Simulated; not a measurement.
# The self-interstitial N_i (6-fold void) in GaN (P6_3mc) at charge +1

One charge state (+1) of a self-interstitial in GaN (P6_3mc), run in a cell of 72 host atoms with 1 N put in.

Main program and level: unnamed code; plane-wave PAW DFT, r2SCAN and PBEsol; relaxation and single points of a defect supercell at fixed charge in a uniform background.

### 1. Starting point

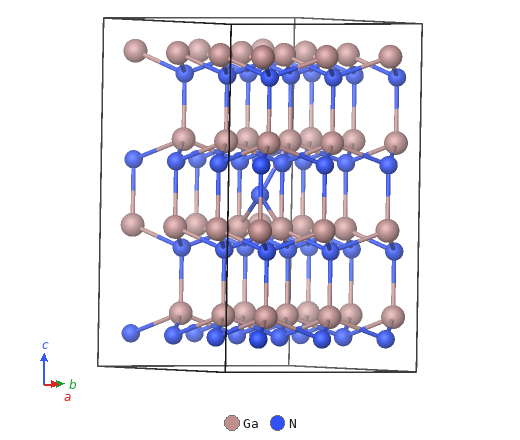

The cell as given, slightly off an axis (gallium pink, nitrogen blue). Some periodic images of atoms are drawn too.

The cell holds 73 atoms: 36 Ga and 37 N. Its edges and angles: a = 9.550 Å, b = 9.550 Å, c = 10.368 Å, α = 90.0°, β = 90.0°, γ = 120.0°. It derives from GaN (space group P6_3mc). Nearest the centre at fractional (0.721, 0.776, 0.344): N73 at 0.00 Å, Ga65 at 1.87 Å, N67 at 1.87 Å, Ga41 at 1.87 Å, N43 at 1.87 Å, N68 at 1.87 Å, Ga66 at 1.87 Å, N35 at 2.91 Å. The cell carries charge +1.

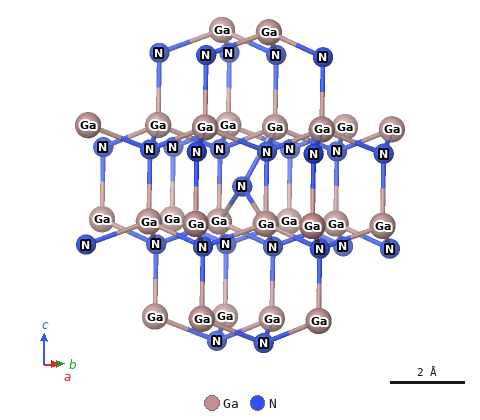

The atoms within 5 Å of the centre.

Coordinates:

```xyz
73
Lattice="9.5498 0.0000 0.0000 -4.7749 8.2704 0.0000 0.0000 0.0000 10.3677" Properties=species:S:1:pos:R:3 pbc="T T T"
Ga    1.5916    0.9189    2.5873
Ga    0.0000    1.8379    5.1792
N     1.5916    0.9189    4.5405
N     0.0000    1.8379    1.9486
Ga    1.5916    0.9189    7.7711
Ga    0.0000    1.8379   10.3630
N     1.5916    0.9189    9.7243
N     0.0000    1.8379    7.1324
Ga    0.0000    3.6757    2.5873
Ga   -1.5916    4.5947    5.1792
N     0.0000    3.6757    4.5405
N    -1.5916    4.5947    1.9486
Ga    0.0000    3.6757    7.7711
Ga   -1.5916    4.5947   10.3630
N     0.0000    3.6757    9.7243
N    -1.5916    4.5947    7.1324
Ga   -1.5916    6.4325    2.5873
Ga   -3.1833    7.3515    5.1792
N    -1.5916    6.4325    4.5405
N    -3.1833    7.3515    1.9486
Ga   -1.5916    6.4325    7.7711
Ga   -3.1833    7.3515   10.3630
N    -1.5916    6.4325    9.7243
N    -3.1833    7.3515    7.1324
Ga    4.7749    0.9189    2.5873
Ga    3.1833    1.8379    5.1792
N     4.7749    0.9189    4.5405
N     3.1833    1.8379    1.9486
Ga    4.7749    0.9189    7.7711
Ga    3.1833    1.8379   10.3630
N     4.7749    0.9189    9.7243
N     3.1833    1.8379    7.1324
Ga    3.1833    3.6757    2.5873
Ga    1.5916    4.5947    5.1792
N     3.1833    3.6757    4.5405
N     1.5916    4.5947    1.9486
Ga    3.1833    3.6757    7.7711
Ga    1.5916    4.5947   10.3630
N     3.1833    3.6757    9.7243
N     1.5916    4.5947    7.1324
Ga    1.5916    6.4325    2.5873
Ga    0.0000    7.3515    5.1792
N     1.5916    6.4325    4.5405
N     0.0000    7.3515    1.9486
Ga    1.5916    6.4325    7.7711
Ga    0.0000    7.3515   10.3630
N     1.5916    6.4325    9.7243
N     0.0000    7.3515    7.1324
Ga    7.9582    0.9189    2.5873
Ga    6.3665    1.8379    5.1792
N     7.9582    0.9189    4.5405
N     6.3665    1.8379    1.9486
Ga    7.9582    0.9189    7.7711
Ga    6.3665    1.8379   10.3630
N     7.9582    0.9189    9.7243
N     6.3665    1.8379    7.1324
Ga    6.3665    3.6757    2.5873
Ga    4.7749    4.5947    5.1792
N     6.3665    3.6757    4.5405
N     4.7749    4.5947    1.9486
Ga    6.3665    3.6757    7.7711
Ga    4.7749    4.5947   10.3630
N     6.3665    3.6757    9.7243
N     4.7749    4.5947    7.1324
Ga    4.7749    6.4325    2.5873
Ga    3.1833    7.3515    5.1792
N     4.7749    6.4325    4.5405
N     3.1833    7.3515    1.9486
Ga    4.7749    6.4325    7.7711
Ga    3.1833    7.3515   10.3630
N     4.7749    6.4325    9.7243
N     3.1833    7.3515    7.1324
N     3.1833    6.4138    3.5639
```

The host's dielectric constants go in as inputs: (5.83, 5.83, 6.02) for the electrons alone, (10.10, 10.10, 11.19) with the ions, computed on the host (DFPT, PBEsol, on the r2SCAN cell), and a cell off the functional's own equilibrium shifts the ionic part.

The cell's shortest repeat is 9.5 Å.

### 2. Geometry, r2SCAN

Random displacements of about 0.05 Å break the site symmetry at the start, so that the relaxation can reach a distorted minimum if there is one. Forces are taken at one point at (¼, ¼, ¼). The cell holds 1 electron fewer than the neutral one, with a uniform background that keeps it neutral on the whole.

The input, qp1.relax/input.yaml:

```yaml
crystal:
  lattice:
    - [3.18327254, 0.0, 0.0]
    - [-1.59163627, 2.75679489, 0.0]
    - [0.0, 0.0, 5.18383161]
  atoms:
    - { symbol: Ga, position: [0.66666667, 0.33333333, 0.49910624] }
    - { symbol: Ga, position: [0.33333333, 0.66666667, 0.99910624] }
    - { symbol: "N", position: [0.66666667, 0.33333333, 0.87589376] }
    - { symbol: "N", position: [0.33333333, 0.66666667, 0.37589376] }
  supercell: [3, 3, 2]
  defects:
    - { interstitial: { symbol: "N", position: [0.72109, 0.775513, 0.34375] } }
total_charge: 1
basis:
  ecutwfc: 500
  xc_grid: 2
hamiltonian:
  xc: r2scan
  pseudopotentials: { kind: paw, paw: { folder: soft_1 } }
kpoints:
  mp_grid: { grid: [1, 1, 1], shift: [0.25, 0.25, 0.25] }
scf:
  occupations: { method: fixed }
  max_iter: 60
output:
  forces: true
  charged_corrections: { epsilon: [5.83, 5.83, 6.02], static_epsilon: [10.1, 10.1, 11.19] }
relax:
  f_tol: 0.02
  max_steps: 80
  random_displacement: { amplitude: 0.05, seed: 4265 }
checkpoint:
  write: "../qp1.relax.run"
  compress: false
  write_wavefunctions: true
  write_every: 100000
```

On the command line:

```
> dft run input.yaml --threads 6 --pin off --max-ram 37683MiB --backend cuda --events-out ev --progress --plain --runs-dir out
```

Numbers of over 12 decimals in the logs are rounded to 6 here.

Output:

```text
[... repeated set-up lines and file paths are left out, and long positions are rounded to six places ...]
Engine: dft, x86_64-unknown-linux-gnu
Pseudopotentials: kind: paw
Pseudopotential: Ga, paw, valence charge 13, recommended cutoff 500 eV (meta_gga), soft_1/Ga.paw
Pseudopotential: N, paw, valence charge 5, recommended cutoff 500 eV (meta_gga), soft_1/N.paw
Functional definition: r2SCAN
  parameter k0 = 0.174
  parameter k1 = 0.065
  parameter a1 = 4.9479
  exchange = r2scan_x(k0 = k0, k1 = k1, a1 = a1)
  correlation = r2scan_c
device memory: the entry about to start is reckoned to put 5.1 GiB on a device that reports 60.2 GiB free
GPU FFT provider: cuFFT
GPU libraries: cuBLAS 13.8.2, cuFFT 12.4.0, cuSOLVER 12.3.4
Crystal: 73 atoms, lattice volume = 818.845 Å³
Basis set: ecut = 500 eV, 20899 PW (Γ), exchange–correlation on 144×144×160 points (8 copies of the dense FFT grid, shifted against one another)
Bands: 399, of which v1, the nominal top of the filled ones, is band 326 counted from 1 (325 counted from 0)
Symmetry: 1 space group operations
k-points: 1
Non-local potential: Ga, projectors of the file, l = 0: 2, l = 1: 2, l = 2: 3, l = 3: 1
Non-local potential: N, projectors of the file, l = 0: 2, l = 1: 2, l = 2: 1
PAW form: soft (Blöchl's): semilocal exchange-correlation on the pseudo side does not see the compensation charge
PAW frozen core: Ga, regenerated for the run's functional (the file was generated under x = pbe(κ = 0.804, μ = 0.219515), c = pbe(β = 0.066725))
PAW frozen core: N, regenerated for the run's functional (the file was generated under x = pbe(κ = 0.804, μ = 0.219515), c = pbe(β = 0.066725))
PAW one-centre angular grid: Ga, 590 points (default); XC on 160 Gauss nodes
PAW one-centre angular grid: N, 302 points (default); XC on 160 Gauss nodes
Initial density: superposition of atomic densities (chi_scale 0.1, normalization cell, long waves kept (reshape's long-wave potential 0.27 eV rms))
Initial wavefunctions: pseudopotential atomic-orbital guess
GPU buffer pool allocated for 414720 grid points (all kernels)
GPU transforms: local potential: pruned to the plane-wave sphere, on 72×72×75; band sums: pruned to the plane-wave sphere, on 72×72×80
Functional: x = r2scan, c = r2scan; τ floored in thin density (d = 2e-4 eV/Å³)
SCF iter   1: F=—  HF=-150756.635841 eV  |F-HF|=—  |Δ(HF+E_count)|=         —  Δρ=1.22e-1  dr2=9.90e1  dr2_τ=1.02e1  ethr=3.10e-3  ⟨swp⟩=4.0  Hψ=1059  notcnv=0  defer=67
preconditioner: auto → Resta (q_TF=auto, 2.627 Å⁻¹)  ε∞=4.4  [insulator: Δε(μ)=1.770 eV  Ē_g=17.952 eV  n_scr=236 (ndim 8)  ℏωp=33.1 eV  f_vac=0.000  ε∞_Penn≈4.4]
SCF iter   2: F=—  HF=-150735.459885 eV  |F-HF|=—  |Δ(HF+E_count)|=    2.12e1  Δρ=5.41e-2  dr2=1.36e1  dr2_τ=1.55e0  ethr=3.10e-3  ⟨swp⟩=3.0  Hψ=767  notcnv=0  defer=71
SCF iter   3: F=—  HF=-150736.196586 eV  |F-HF|=—  |Δ(HF+E_count)|=   7.37e-1  Δρ=1.99e-2  dr2=2.59e0  dr2_τ=2.18e-1  ethr=2.08e-3  ⟨swp⟩=3.0  Hψ=765  notcnv=0  defer=71
SCF iter   4: F=—  HF=-150736.047636 eV  |F-HF|=—  |Δ(HF+E_count)|=   1.49e-1  Δρ=6.91e-3  dr2=4.43e-1  dr2_τ=6.81e-2  ethr=3.97e-4  ⟨swp⟩=3.0  Hψ=661  notcnv=0  defer=71
SCF iter   5: F=—  HF=-150736.023827 eV  |F-HF|=—  |Δ(HF+E_count)|=   2.38e-2  Δρ=3.12e-3  dr2=5.65e-2  dr2_τ=5.03e-3  ethr=6.80e-5  ⟨swp⟩=3.0  Hψ=771  notcnv=0  defer=69
SCF iter   6: F=—  HF=-150736.047001 eV  |F-HF|=—  |Δ(HF+E_count)|=   2.32e-2  Δρ=1.62e-3  dr2=2.68e-2  dr2_τ=2.54e-3  ethr=8.66e-6  ⟨swp⟩=3.0  Hψ=664  notcnv=0  defer=71
SCF iter   7: F=—  HF=-150736.044901 eV  |F-HF|=—  |Δ(HF+E_count)|=   2.10e-3  Δρ=2.70e-4  dr2=6.93e-4  dr2_τ=7.82e-5  ethr=4.11e-6  ⟨swp⟩=3.0  Hψ=664  notcnv=0  defer=71
SCF iter   8: F=—  HF=-150736.043898 eV  |F-HF|=—  |Δ(HF+E_count)|=   1.00e-3  Δρ=1.02e-4  dr2=7.48e-5  dr2_τ=1.06e-5  ethr=1.06e-7  ⟨swp⟩=2.0  Hψ=725  notcnv=0  defer=68
SCF iter   9: F=—  HF=-150736.043940 eV  |F-HF|=—  |Δ(HF+E_count)|=   4.13e-5  Δρ=4.17e-5  dr2=1.36e-5  dr2_τ=1.36e-6  ethr=1.53e-9  ⟨swp⟩=4.0  Hψ=1380  notcnv=0
SCF iter  10: F=-150736.043938 eV  HF=-150736.043941 eV  |F-HF|=3.15e-6  |Δ(HF+E_count)|=   1.62e-6  Δρ=2.36e-5  dr2=3.79e-6  dr2_τ=6.36e-7  ethr=1.53e-9  ⟨swp⟩=4.0  Hψ=1237  notcnv=0
SCF 1 converged in 10 iterations: F = -150736.043938 eV  dr2 = 3.79e-6
  greatest PAW one-centre occupation: 0.995 electrons in one spin orbital (limit 2), on the Ga atom at site 65 (counted from 0), in its partial waves of l = 2
relax step   1: F+E_penalty+E_count = -150736.04393823 eV  Δ(F+E_penalty+E_count) = +0.000e0 eV  max|allowed force component| = 4.473e0 eV/Å  Δτ_max = 0.0000 Å  (10 SCF iters, dr2 threshold 1.00e-5 eV, accepted)
[... the SCF cycles and remarks between the steps are left out from here to the last step ...]
relax step   2: F+E_penalty+E_count = -150738.45968815 eV  Δ(F+E_penalty+E_count) = -2.416e0 eV  max|allowed force component| = 2.235e0 eV/Å  Δτ_max = 0.0893 Å  (7 SCF iters, dr2 threshold 1.00e-4 eV, accepted)
relax step   3: F+E_penalty+E_count = -150739.48034359 eV  Δ(F+E_penalty+E_count) = -1.021e0 eV  max|allowed force component| = 6.044e-1 eV/Å  Δτ_max = 0.2000 Å  (7 SCF iters, dr2 threshold 1.00e-4 eV, accepted)
relax step   4: F+E_penalty+E_count = -150739.72991960 eV  Δ(F+E_penalty+E_count) = -2.496e-1 eV  max|allowed force component| = 1.198e0 eV/Å  Δτ_max = 0.1057 Å  (7 SCF iters, dr2 threshold 2.67e-5 eV, accepted)
relax step   5: F+E_penalty+E_count = -150740.05793516 eV  Δ(F+E_penalty+E_count) = -3.280e-1 eV  max|allowed force component| = 1.270e0 eV/Å  Δτ_max = 0.1950 Å  (7 SCF iters, dr2 threshold 1.00e-4 eV, accepted)
relax step   6: F+E_penalty+E_count = -150740.31261643 eV  Δ(F+E_penalty+E_count) = -2.547e-1 eV  max|allowed force component| = 2.335e0 eV/Å  Δτ_max = 0.1903 Å  (6 SCF iters, dr2 threshold 1.00e-4 eV, accepted)
relax step   7: F+E_penalty+E_count = -150741.05065538 eV  Δ(F+E_penalty+E_count) = -7.380e-1 eV  max|allowed force component| = 1.626e0 eV/Å  Δτ_max = 0.2000 Å  (6 SCF iters, dr2 threshold 1.00e-4 eV, accepted)
relax step   8: F+E_penalty+E_count = -150741.47472935 eV  Δ(F+E_penalty+E_count) = -4.241e-1 eV  max|allowed force component| = 2.009e0 eV/Å  Δτ_max = 0.1957 Å  (6 SCF iters, dr2 threshold 1.00e-4 eV, accepted)
relax step   9: F+E_penalty+E_count = -150741.78439792 eV  Δ(F+E_penalty+E_count) = -3.097e-1 eV  max|allowed force component| = 3.364e-1 eV/Å  Δτ_max = 0.1577 Å  (8 SCF iters, dr2 threshold 1.00e-4 eV, accepted)
relax step  10: F+E_penalty+E_count = -150741.62040779 eV  Δ(F+E_penalty+E_count) = +1.640e-1 eV  max|allowed force component| = 2.004e0 eV/Å  Δτ_max = 0.2000 Å  (8 SCF iters, dr2 threshold 7.07e-6 eV, rejected (line search))
relax step  11: F+E_penalty+E_count = -150741.90008318 eV  Δ(F+E_penalty+E_count) = -1.157e-1 eV  max|allowed force component| = 4.226e-1 eV/Å  Δτ_max = 0.0825 Å  (10 SCF iters, accepted)
relax step  12: F+E_penalty+E_count = -150741.95928672 eV  Δ(F+E_penalty+E_count) = -5.920e-2 eV  max|allowed force component| = 9.699e-1 eV/Å  Δτ_max = 0.0975 Å  (7 SCF iters, dr2 threshold 1.12e-5 eV, accepted)
relax step  13: F+E_penalty+E_count = -150742.01872710 eV  Δ(F+E_penalty+E_count) = -5.944e-2 eV  max|allowed force component| = 7.529e-1 eV/Å  Δτ_max = 0.0656 Å  (6 SCF iters, dr2 threshold 1.00e-4 eV, accepted)
relax step  14: F+E_penalty+E_count = -150742.09276773 eV  Δ(F+E_penalty+E_count) = -7.404e-2 eV  max|allowed force component| = 8.742e-1 eV/Å  Δτ_max = 0.1945 Å  (7 SCF iters, dr2 threshold 1.00e-4 eV, accepted)
relax step  15: F+E_penalty+E_count = -150742.07727623 eV  Δ(F+E_penalty+E_count) = +1.549e-2 eV  max|allowed force component| = 6.124e-1 eV/Å  Δτ_max = 0.1727 Å  (7 SCF iters, dr2 threshold 1.00e-4 eV, rejected (line search))
relax step  16: F+E_penalty+E_count = -150742.11552888 eV  Δ(F+E_penalty+E_count) = -2.276e-2 eV  max|allowed force component| = 2.485e-1 eV/Å  Δτ_max = 0.0863 Å  (10 SCF iters, accepted)
relax step  17: F+E_penalty+E_count = -150742.13969489 eV  Δ(F+E_penalty+E_count) = -2.417e-2 eV  max|allowed force component| = 1.046e-1 eV/Å  Δτ_max = 0.0381 Å  (7 SCF iters, dr2 threshold 4.99e-6 eV, accepted)
relax step  18: F+E_penalty+E_count = -150742.14296642 eV  Δ(F+E_penalty+E_count) = -3.272e-3 eV  max|allowed force component| = 5.481e-2 eV/Å  Δτ_max = 0.0160 Å  (6 SCF iters, dr2 threshold 8.84e-7 eV, accepted)
relax step  19: F+E_penalty+E_count = -150742.14396247 eV  Δ(F+E_penalty+E_count) = -9.961e-4 eV  max|allowed force component| = 1.648e-2 eV/Å  Δτ_max = 0.0166 Å  (6 SCF iters, dr2 threshold 5.32e-7 eV, accepted)
iter 1 solved again at ethr=5.70e-11 eV; its pass at ethr=3.10e-3 eV (dr2=3.71e-7 eV) is discarded
SCF iter   1: F=—  HF=-150742.143963 eV  |F-HF|=—  |Δ(HF+E_count)|=         —  Δρ=8.22e-6  dr2=3.70e-7  dr2_τ=3.09e-8  ethr=5.70e-11  ⟨swp⟩=1.0  Hψ=1008  notcnv=0  defer=66
SCF iter   2: F=—  HF=-150742.143963 eV  |F-HF|=—  |Δ(HF+E_count)|=   9.34e-9  Δρ=3.87e-6  dr2=1.12e-7  dr2_τ=1.68e-8  ethr=5.67e-11  ⟨swp⟩=2.0  Hψ=659  notcnv=0  defer=66
SCF iter   3: F=-150742.143963 eV  HF=-150742.143963 eV  |F-HF|=9.02e-10  |Δ(HF+E_count)|=   1.20e-8  Δρ=2.80e-6  dr2=5.16e-8  dr2_τ=4.22e-9  ethr=1.53e-11  ⟨swp⟩=4.0  Hψ=1275  notcnv=0
SCF 20 converged in 3 iterations: F = -150742.143963 eV  dr2 = 5.16e-8
relax step  20: F+E_penalty+E_count = -150742.14396263 eV  Δ(F+E_penalty+E_count) = -1.579e-7 eV  max|allowed force component| = 1.647e-2 eV/Å  Δτ_max = 0.0000 Å  (3 SCF iters, accepted)
NSCF: frozen V_eff on 1 k-points
the band table was solved once a step of the walk had ended and its energy, with any forces and stress, was formed, with the checks that follow a solve (1897 applications of the Hamiltonian). They found nothing against the state; [...]
iter 1 solved again at ethr=7.95e-12 eV; its pass at ethr=3.10e-3 eV (dr2=5.18e-8 eV) is discarded
SCF iter   1: F=—  HF=-150742.143963 eV  |F-HF|=—  |Δ(HF+E_count)|=         —  Δρ=2.80e-6  dr2=5.16e-8  dr2_τ=4.21e-9  ethr=7.95e-12  ⟨swp⟩=2.0  Hψ=1433  notcnv=0
SCF iter   2: F=-150742.143963 eV  HF=-150742.143963 eV  |F-HF|=1.22e-9  |Δ(HF+E_count)|=   9.63e-9  Δρ=1.66e-6  dr2=2.11e-8  dr2_τ=2.37e-9  ethr=7.91e-12  ⟨swp⟩=4.0  Hψ=1057  notcnv=0
SCF 21 converged in 2 iterations: F = -150742.143963 eV  dr2 = 2.11e-8
NSCF: frozen V_eff on 1 k-points
the band table was solved once a step of the walk had ended and its energy, with any forces and stress, was formed, with the checks that follow a solve (1422 applications of the Hamiltonian). They found nothing against the state; [...]
SCF converged after 2 iterations
Free energy (F): -150742.143963 eV
Harris-Foulkes:  -150742.143963 eV  (|F-HF|=1.22e-9)
Internal energy: -150742.143963 eV  (E = F + TS)
E sigma→0 (E₀):  -150742.143963 eV
Fermi energy:    10.480388 eV
--- Per-component energies (eV) ---
  E_band       = -494.435370
  E_kinetic    = 8786.698559
  E_local      = -51071.479454  (includes V_loc(G=0)·N_el)
  E_nonlocal   = -1873.349323
  E_hartree    = 32397.846292
  E_xc         = -4223.933788
  E_vxc        = -5116.117302  (∫ρ·V_xc dr)
  E_paw        = -77219.835351  (= ΣΔE_a)
  E_vpaw       = -16295.162448  (= ΣTr[D̂ρ^β])
  E_aug_tail   = 0.000883  (compensation charges beyond the density's cutoff)
  E_vtau       = 279.280377  (kinetic-family band-sum trace: ∫τ·v_τ [+ j·A + Jᵃ·Aᵃ] dr)
  E_ewald      = -57513.487532
  E_core_change = -24.604250  (= ΣΔE_core)
  E_smearing   = -0.000000  (= −TS)
  E_closure    = -0.000000  (closes the sum)
  E_deformation_potential = 18.227234  (in the stress; not in F)
  Σ components = -150742.143963   (vs F -150742.143963, Δ=0.00e0)
--- Forces (eV/Å), atoms counted from 1 ---
  atom   1  Ga     0.00077342    -0.00520876    -0.00091249
  atom   2  Ga    -0.00013897    -0.00190816    -0.00149347
  [... 30 atoms left out ...]
  atom  33  Ga     0.00180466    -0.00596471     0.00093131
  [... 1 atom left out ...]
  atom  35  N     -0.00210950    -0.00031254    -0.00782336
  [... 5 atoms left out ...]
  atom  41  Ga    -0.00708665    -0.01434519    -0.01065098
  [... 1 atom left out ...]
  atom  43  N      0.01171310     0.00457267    -0.00042250
  [... 16 atoms left out ...]
  atom  60  N      0.00098827     0.00704945     0.00073726
  [... 4 atoms left out ...]
  atom  65  Ga    -0.00645195    -0.00039112     0.00043075
  atom  66  Ga     0.00080096    -0.00119548    -0.00548732
  atom  67  N      0.00741427    -0.00290899     0.00806016
  atom  68  N      0.01597325     0.00936959     0.00479581
  [... 4 atoms left out ...]
  atom  73  N     -0.01164424     0.00445286    -0.00470223
  max |Σ_I F_I| component: 1.35e-3 eV/Å
--- Charged-cell corrections in eV (Makov–Payne, q = +1.000 e, ε = [10.100, 10.100, 11.190]) ---
  F (periodic)     = -150742.143963  (uncorrected; the corrections below are reported, never added to it)
  E_corr1          = +0.209877  (monopole, q²α_M/2ε̄L, of the cell on which ε is isotropic)
  F Makov-Payne    = -150741.934086  (F + E_corr1; no measured alignment; for a localised charge, not one spread in a band: unchecked)
  no potential alignment in this run, which stands beside a crystal: run the host's input off dft write-host-input, and read the two finished runs by dft place-levels (neither reads a slab, a wire or a sheet, whose cell leaves a vacuum)
--- Band table (eV) ---
  k-point 0: bands = ["-12.1363", "-7.0703", "-6.8937", "-6.8614", [... 391 left out ...] "18.8188", "18.8577", "18.9810", "19.0395"]
--- Relaxed structure (20 steps of the walk, 18 accepted, 0 SCFs on fresh bases) ---
  F+E_penalty+E_count = -150742.14396263 eV   max|allowed force component| = 1.647e-2 eV/Å
  atoms:
    - { symbol: Ga, position: [0.216081, 0.106250, 0.252239] }
    - { symbol: Ga, position: [0.108635, 0.219999, 0.500954] }
    [... 30 atoms left out ...]
    - { symbol: Ga, position: [0.551765, 0.438257, 0.252473] }
    [... 1 atom left out ...]
    - { symbol: N, position: [0.551633, 0.441646, 0.440564] }
    [... 5 atoms left out ...]
    - { symbol: Ga, position: [0.527252, 0.761875, 0.271851] }
    [... 1 atom left out ...]
    - { symbol: N, position: [0.544458, 0.771802, 0.453774] }
    [... 16 atoms left out ...]
    - { symbol: N, position: [0.771657, 0.539275, 0.187433] }
    [... 4 atoms left out ...]
    - { symbol: Ga, position: [0.894639, 0.747701, 0.258029] }
    - { symbol: Ga, position: [0.773233, 0.884968, 0.498925] }
    - { symbol: N, position: [0.886360, 0.772254, 0.442320] }
    - { symbol: N, position: [0.816176, 0.947870, 0.153232] }
    [... 4 atoms left out ...]
    - { symbol: N, position: [0.746844, 0.824608, 0.224816] }
```

Run time: 32 s. Hardware: 1 × NVIDIA H100 80GB HBM3 with 6 threads of AMD EPYC 7R13 (Zen 3), shared host; peak memory 1.8 GiB.

(Continued in part 2 of 2.)

[Logs are printed without paths, hosts, clocks, repeated set-up lines and the standing remarks that a program may print on its own settings, such as how far it seeks lower states.]

[Hosts, paths, dates, database ids (printed as entryN), source tags and the programs' standing remarks are cut or masked in the printed files.]

[A defect's name tells the site on which it was built; relaxed atoms can leave that site.]

[For some hosts the program warned that the k-mesh of the response run may be too coarse for force constants and the static dielectric constant; such warnings are not shown here.]
